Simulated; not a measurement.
## Geometry relaxation of InPt3 (part 1 of 2)

The run: geometry relaxation of InPt3 (Pm-3m, 4 atoms in the cell). Method and program: DFT PBE, scalar-relativistic, plane waves, PAW, no spin polarisation.

The structure derives from an entry of the Crystallography Open Database. Figures and captions count atoms from 1; the log counts them from 0 in places.

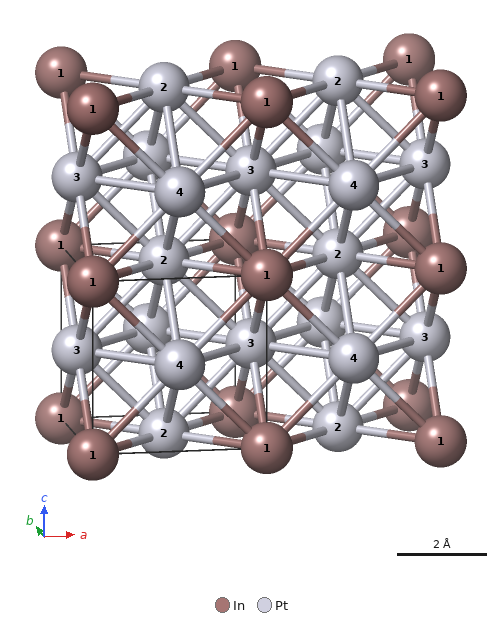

Figure 1. The structure as given in the input (ball-and-stick view of the cell of the calculation, repeated 2 × 1 × 2, seen slightly off an axis; atoms are numbered from 1 in the order of the input). Near neighbours in the crystal (not all of them lie inside the picture): In has 12 Pt at 2.82 Å; Pt has 4 In at 2.82 Å and 8 Pt at 2.82 Å.

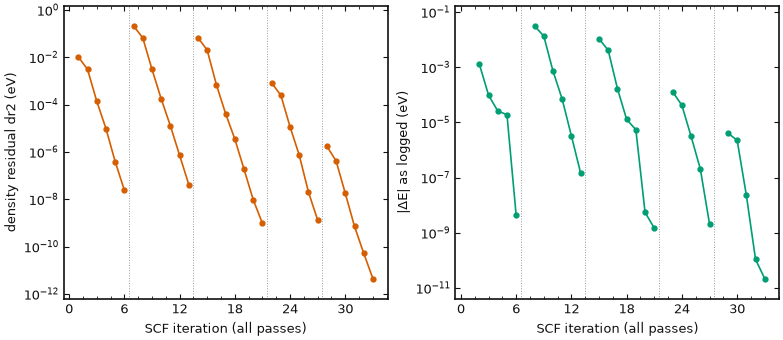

Figure 2. Convergence of the self-consistent field: density residual dr2 and size of the energy change against the SCF iteration. The dotted lines part the SCF passes of the relaxation: geometry steps, rejected trials and re-solves on a re-selected basis. The 5 passes take 6 to 8 iterations each, 33 in all.

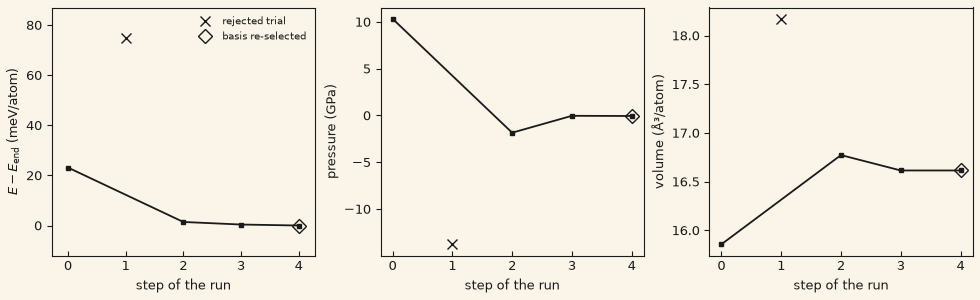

Figure 3. Progress of the relaxation, step by step (the first geometry is step 0 here and step 1 in the log).

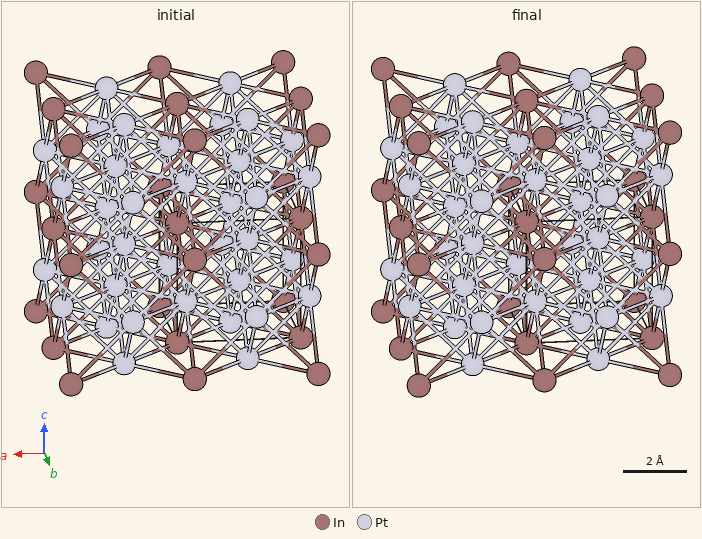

Figure 4. Before (left) and after (right) the relaxation, at one scale (ball-and-stick view of the cell of the calculation, repeated 2 × 2 × 2, seen at an oblique angle). The energy falls by 22.7 meV per atom in 3 geometry steps. All forces vanish by symmetry, so only the cell relaxes. The pressure goes from 10.33 to −0.06 GPa. The line search rejected the trial step at point 1 (counted from 0) and went back. The atoms keep their places relative to the cell (all moves are under 0.005 Å). The volume changes by +4.8 %, with a = b = c 3.988 → 4.051 Å (+1.6 %). Among the contacts that change: In1–Pt2 2.820 → 2.864 Å, Pt2–Pt3 2.820 → 2.864 Å. The space group stays Pm-3m (No. 221). A last SCF at the same geometry on a re-selected plane-wave basis shifts the energy by −0.4 meV per atom. (Atoms are counted from 1 in the order of the input.)

The input that produced these results follows, with the program's output.

## The input
```yaml
crystal:
  lattice:
    - [3.988, 0.0, 0.0]
    - [0.0, 3.988, 0.0]
    - [0.0, 0.0, 3.988]
  atoms:
    - { symbol: In, position: [0.0, 0.0, 0.0] }
    - { symbol: Pt, position: [0.5, 0.5, 0.0] }
    - { symbol: Pt, position: [0.0, 0.5, 0.5] }
    - { symbol: Pt, position: [0.5, 0.0, 0.5] }
basis:
  ecutwfc: 420
kpoints:
  mp_grid: { grid: [6, 6, 6] }
hamiltonian:
  xc: pbe
scf:
  occupations: { method: gaussian, width: 0.1 }
output:
  forces: true
  stress: true
  eigenvalues: true
relax:
  adjacent_minimum: "off"
  f_tol: 0.05
  max_steps: 70
  cell: { stress_tol: 0.5 }
```

Launched with:
```bash
dft run input.yaml --threads 2 --pin off --max-ram 5120MiB --backend cpu --events-out ev --progress --plain --runs-dir out
```

## What the program printed
```
Engine: dft, x86_64-unknown-linux-gnu
Pseudopotentials: kind: paw
Pseudopotential: In, paw, valence charge 13, recommended cutoff 420 eV (normal), In.paw
Pseudopotential: Pt, paw, valence charge 18, recommended cutoff 420 eV (normal), Pt.paw
Functional definition: PBE
  parameter kappa = 0.804
  parameter beta = 0.06672455060314922
  exchange = pbe_x(kappa = kappa, mu = beta*pi^2/3)
  correlation = pbe_c(beta = beta)
Crystal: 4 atoms, lattice volume = 63.426 Å³
Basis set: ecut = 420 eV, 1237 PW (Γ), exchange–correlation on 54×54×54 points (8 copies of the dense FFT grid, shifted against one another)
Bands: 41, of which v1, the nominal top of the filled ones, is band 34 counted from 1 (33 counted from 0)
Symmetry: 48 space group operations
Space group: Pm-3m (ITA 221), of the structure as read, at distance tolerance 4.0e-5 Å
k-points: 20 of 216
Non-local potential: In, projectors of the file, l = 0: 2, l = 1: 2, l = 2: 2, l = 3: 2
Non-local potential: Pt, projectors of the file, l = 0: 3, l = 1: 2, l = 2: 2, l = 3: 1
PAW form: soft (Blöchl's): semilocal exchange-correlation on the pseudo side does not see the compensation charge
PAW one-centre angular grid: In, 590 points (default); XC on 64 Gauss nodes
PAW one-centre angular grid: Pt, 590 points (default); XC on 64 Gauss nodes
Initial density: superposition of atomic densities (neutral atoms: chi_scale 0, normalization atom), corrected by the library's trained network
Initial wavefunctions: pseudopotential atomic-orbital guess
Functional: x = pbe(κ = 0.804, μ = 0.2195149727645171), c = pbe(β = 0.06672455060314922)
SCF iter   1: F=—  HF=-43168.222741 eV  |F-HF|=—  |Δ(HF+E_count)|=         —  Δρ=4.40e-3  dr2=1.04e-2  ethr=1.77e-3  ⟨swp⟩=6.2  Hψ=2974  notcnv=0  defer=3
preconditioner: auto → Kerker (q_TF=auto, 2.753 Å⁻¹)  [metal: Δε(μ)=0.014 eV  Ē_g=11.732 eV  σ=0.100 eV  W_gap=0.08  n_scr=26 (ndim 8)  ℏωp=30.6 eV  f_vac=0.000  D(μ)=4.35/eV (n_scr^D=32)]
SCF iter   2: F=—  HF=-43168.224044 eV  |F-HF|=—  |Δ(HF+E_count)|=   1.30e-3  Δρ=2.23e-3  dr2=3.09e-3  ethr=1.55e-5  ⟨swp⟩=2.0  Hψ=1151  notcnv=0  defer=5
SCF iter   3: F=—  HF=-43168.223946 eV  |F-HF|=—  |Δ(HF+E_count)|=   9.76e-5  Δρ=3.92e-4  dr2=1.40e-4  ethr=4.61e-6  ⟨swp⟩=2.2  Hψ=1045  notcnv=0  defer=5
SCF iter   4: F=—  HF=-43168.223920 eV  |F-HF|=—  |Δ(HF+E_count)|=   2.61e-5  Δρ=9.34e-5  dr2=9.76e-6  ethr=2.09e-7  ⟨swp⟩=2.2  Hψ=990  notcnv=0  defer=5
SCF iter   5: F=—  HF=-43168.223939 eV  |F-HF|=—  |Δ(HF+E_count)|=   1.91e-5  Δρ=2.47e-5  dr2=3.93e-7  ethr=1.46e-8  ⟨swp⟩=2.1  Hψ=1049  notcnv=0  defer=5
SCF iter   6: F=-43168.223939 eV  HF=-43168.223939 eV  |F-HF|=7.76e-9  |Δ(HF+E_count)|=   4.26e-9  Δρ=6.23e-6  dr2=2.43e-8  ethr=1.49e-10  ⟨swp⟩=8.2  Hψ=3428  notcnv=0
SCF 1 converged in 6 iterations: F = -43168.223939 eV  dr2 = 2.43e-8
  greatest PAW one-centre occupation: 1.000 electrons in one spin orbital (limit 2), on the Pt atom at site 2 (counted from 0), in its partial waves of l = 0
relax step   1: F+E_penalty+E_count = -43168.22393928 eV  Δ(F+E_penalty+E_count) = +0.000e0 eV  max|allowed force component| = 5.377e-29 eV/Å  Δτ_max = 0.0000 Å  P = +10.332 GPa  Ω = 63.426 Å³  (6 SCF iters, dr2 threshold 1.00e-7 eV, accepted)
Crystal: 4 atoms, lattice volume = 72.689 Å³
Basis set: ecut = 420 eV, 1365 PW (Γ), exchange–correlation on 54×54×54 points (8 copies of the dense FFT grid, shifted against one another)
Initial density: handed on by an earlier stage of this run
Initial wavefunctions: those handed on with the density
iter 1 solved again at ethr=3.13e-4 eV; its pass at ethr=3.10e-3 eV (dr2=2.10e-1 eV) is discarded
SCF iter   1: F=—  HF=-43168.062249 eV  |F-HF|=—  |Δ(HF+E_count)|=         —  Δρ=1.45e-2  dr2=2.11e-1  ethr=3.13e-4  ⟨swp⟩=1.3  Hψ=4270  notcnv=0
preconditioner: auto → Kerker (q_TF=auto, 2.691 Å⁻¹)  [metal: Δε(μ)=0.006 eV  Ē_g=10.586 eV  σ=0.100 eV  W_gap=0.04  n_scr=26 (ndim 8)  ℏωp=28.6 eV  f_vac=0.000  D(μ)=5.29/eV (n_scr^D=56)]
SCF iter   2: F=—  HF=-43168.030748 eV  |F-HF|=—  |Δ(HF+E_count)|=   3.15e-2  Δρ=7.73e-3  dr2=6.62e-2  ethr=3.13e-4  ⟨swp⟩=1.0  Hψ=820  notcnv=0
SCF iter   3: F=—  HF=-43168.017259 eV  |F-HF|=—  |Δ(HF+E_count)|=   1.35e-2  Δρ=1.42e-3  dr2=3.13e-3  ethr=9.89e-5  ⟨swp⟩=2.1  Hψ=1019  notcnv=0
SCF iter   4: F=—  HF=-43168.016529 eV  |F-HF|=—  |Δ(HF+E_count)|=   7.30e-4  Δρ=4.08e-4  dr2=1.76e-4  ethr=4.67e-6  ⟨swp⟩=1.5  Hψ=1003  notcnv=0  defer=1
SCF iter   5: F=—  HF=-43168.016460 eV  |F-HF|=—  |Δ(HF+E_count)|=   6.94e-5  Δρ=1.04e-4  dr2=1.27e-5  ethr=2.63e-7  ⟨swp⟩=2.2  Hψ=1070  notcnv=0  defer=1
SCF iter   6: F=—  HF=-43168.016457 eV  |F-HF|=—  |Δ(HF+E_count)|=   3.24e-6  Δρ=3.40e-5  dr2=7.23e-7  ethr=1.90e-8  ⟨swp⟩=2.0  Hψ=1133  notcnv=0  defer=1
SCF iter   7: F=-43168.016457 eV  HF=-43168.016457 eV  |F-HF|=1.60e-10  |Δ(HF+E_count)|=   1.48e-7  Δρ=7.20e-6  dr2=4.19e-8  ethr=5.97e-10  ⟨swp⟩=7.4  Hψ=3218  notcnv=0
SCF 2 converged in 7 iterations: F = -43168.016457 eV  dr2 = 4.19e-8
  greatest PAW one-centre occupation: 1.000 electrons in one spin orbital (limit 2), on the Pt atom at site 3 (counted from 0), in its partial waves of l = 0
relax step   2: F+E_penalty+E_count = -43168.01645688 eV  Δ(F+E_penalty+E_count) = +2.075e-1 eV  max|allowed force component| = 1.009e-29 eV/Å  Δτ_max = 0.0000 Å  P = -13.770 GPa  Ω = 72.689 Å³  energy of the carried Pulay correction = -4.971e-3 eV  (7 SCF iters, dr2 threshold 4.00e-7 eV, rejected (line search))
Crystal: 4 atoms, lattice volume = 67.091 Å³
Basis set: ecut = 420 eV, 1357 PW (Γ), exchange–correlation on 54×54×54 points (8 copies of the dense FFT grid, shifted against one another)
iter 1 solved again at ethr=9.83e-5 eV; its pass at ethr=3.10e-3 eV (dr2=6.59e-2 eV) is discarded
SCF iter   1: F=—  HF=-43168.325860 eV  |F-HF|=—  |Δ(HF+E_count)|=         —  Δρ=8.80e-3  dr2=6.75e-2  ethr=9.83e-5  ⟨swp⟩=1.0  Hψ=3596  notcnv=0
preconditioner: auto → Kerker (q_TF=auto, 2.728 Å⁻¹)  [metal: Δε(μ)=0.015 eV  Ē_g=11.249 eV  σ=0.100 eV  W_gap=0.08  n_scr=26 (ndim 8)  ℏωp=29.7 eV  f_vac=0.000  D(μ)=4.55/eV (n_scr^D=56)]
SCF iter   2: F=—  HF=-43168.315090 eV  |F-HF|=—  |Δ(HF+E_count)|=   1.08e-2  Δρ=4.58e-3  dr2=1.99e-2  ethr=9.83e-5  ⟨swp⟩=1.0  Hψ=820  notcnv=0
SCF iter   3: F=—  HF=-43168.310997 eV  |F-HF|=—  |Δ(HF+E_count)|=   4.09e-3  Δρ=8.07e-4  dr2=6.87e-4  ethr=2.98e-5  ⟨swp⟩=2.0  Hψ=1023  notcnv=0
SCF iter   4: F=—  HF=-43168.310829 eV  |F-HF|=—  |Δ(HF+E_count)|=   1.68e-4  Δρ=1.96e-4  dr2=4.15e-5  ethr=1.03e-6  ⟨swp⟩=2.2  Hψ=1099  notcnv=0
SCF iter   5: F=—  HF=-43168.310816 eV  |F-HF|=—  |Δ(HF+E_count)|=   1.29e-5  Δρ=5.46e-5  dr2=3.50e-6  ethr=6.19e-8  ⟨swp⟩=2.1  Hψ=1073  notcnv=0
SCF iter   6: F=—  HF=-43168.310822 eV  |F-HF|=—  |Δ(HF+E_count)|=   5.45e-6  Δρ=1.75e-5  dr2=1.85e-7  ethr=5.22e-9  ⟨swp⟩=2.0  Hψ=1172  notcnv=0
SCF iter   7: F=—  HF=-43168.310822 eV  |F-HF|=—  |Δ(HF+E_count)|=   5.48e-9  Δρ=4.01e-6  dr2=9.51e-9  ethr=2.75e-10  ⟨swp⟩=2.0  Hψ=1106  notcnv=0
SCF iter   8: F=-43168.310822 eV  HF=-43168.310822 eV  |F-HF|=2.33e-10  |Δ(HF+E_count)|=   1.49e-9  Δρ=1.10e-6  dr2=9.50e-10  ethr=5.97e-12  ⟨swp⟩=4.2  Hψ=2601  notcnv=0
SCF 3 converged in 8 iterations: F = -43168.310822 eV  dr2 = 9.50e-10
relax step   3: F+E_penalty+E_count = -43168.31082194 eV  Δ(F+E_penalty+E_count) = -8.688e-2 eV  max|allowed force component| = 7.889e-29 eV/Å  Δτ_max = 0.0000 Å  P = -1.844 GPa  Ω = 67.091 Å³  energy of the carried Pulay correction = -2.051e-3 eV  (8 SCF iters, accepted)
Crystal: 4 atoms, lattice volume = 66.458 Å³
Basis set: ecut = 420 eV, 1309 PW (Γ), exchange–correlation on 54×54×54 points (8 copies of the dense FFT grid, shifted against one another)
iter 1 solved again at ethr=1.20e-6 eV; its pass at ethr=3.10e-3 eV (dr2=8.01e-4 eV) is discarded
```

Cost: the PBE cell relaxation behind this (4 atoms in its input) took 5.7 s (wall time) on 2 threads of Intel Xeon Platinum 8559C (Emerald Rapids), with a peak memory of 0.42 GiB. The host was shared, and the program was a development build.
